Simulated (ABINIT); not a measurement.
Two runs on SiC (F-43m).

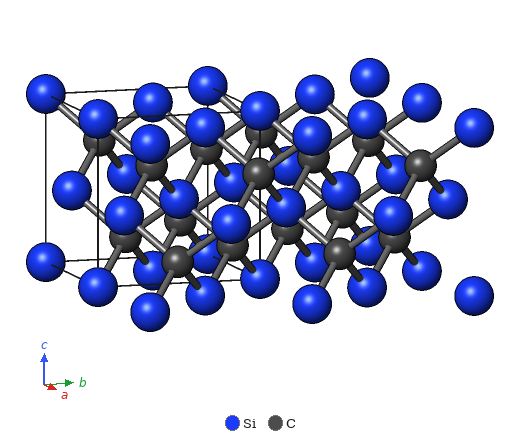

The structure (silicon blue, carbon dark grey). Bonds to atoms that aren't drawn are left out. 2×2×1 conventional cells are drawn. Some periodic images of atoms are drawn too.

```
Si C
1.0
     0.00000    2.17900    2.17900
     2.17900    0.00000    2.17900
     2.17900    2.17900    0.00000
Si C
1 1
Direct
  0.00000 0.00000 0.00000
  0.25000 0.25000 0.25000
```

The cell and positions come from the Crystallography Open Database and are kept as given unless a step says otherwise.

The first (ABINIT, G0W0 on PBE, norm-conserving files, 4×4×4 mesh, 19 bands, screening to 108.8 eV, Godby-Needs plasmon pole) moved the gap on the mesh from 1.36 eV to 1.86 eV.

Question: What gap does the second give (ABINIT, self-consistent COHSEX on PBE, norm-conserving files, 4×4×4 mesh, 19 bands, screening to 108.8 eV, static, carried to self-consistency)?

3.02 eV, that is +1.16 eV from the first. The static self-energy lacks the factor Z, and iterating it weakens the screening, so it overshoots.

The 4×4×4 mesh is coarse for this cell, which bears on the long-range parts of exchange and screening.

In the updated screening the q = 0 part is built from Kohn-Sham bands under a rigid shift, the other q from the quasiparticle levels.

Measured cost of this study's runs, whether or not they are used above (ABINIT, PBE, SiC, 2 atoms, cutoff 37 Ha), all on 4 MPI ranks of AMD EPYC 7R13 (Zen 3), shared host:

| run | k-mesh | bands | screening cutoff | frequencies | runs | wall time |
| --- | --- | --- | --- | --- | --- | --- |
| SCF | 8×8×8 | – | – | – | 1 | 3.7 s |
| states at fixed density | 4×4×4 | 23 | – | – | 1 | 2.4 s |
| screening | 4×4×4 | 19 | 4 Ha | plasmon pole | 1 | 2.6 s |
| G0W0 self-energy | 4×4×4 | 19 | 4 Ha | plasmon pole | 1 | 2.3 s |
| self-consistent COHSEX self-energy, one cycle | 4×4×4 | 19 | 4 Ha | – | 6 | 9 to 9.1 s each |
| screening, one cycle | 4×4×4 | 19 | 4 Ha | – | 9 | 2.1 to 2.5 s each |

Each time is that of one step. Some steps read the files of earlier runs, which need not all be listed here.

[Paths, hosts, dates, memory and timing lines, banners, echoed tables and standing remarks are left out of the program output.]

[Logs are printed without paths, hosts, clocks, repeated set-up lines and the standing remarks that a program may print on its own settings, such as how far it seeks lower states.]

[Runs of the session that timed out or met a known fault of the program may be left out.]

[Hosts, paths, dates, database ids (printed as entryN), source tags and the programs' standing remarks are cut or masked in the printed files.]

[G0W0 gaps are taken among the corrected bands and points alone; a level outside them can change the order at an edge.]

[Where the unnamed code stands beside ABINIT at settings called matched, ABINIT's density can come from a denser mesh and the files from another edition; pairs whose starting gaps differed by over 0.03 eV were left out, so agreement reads better than it is.]
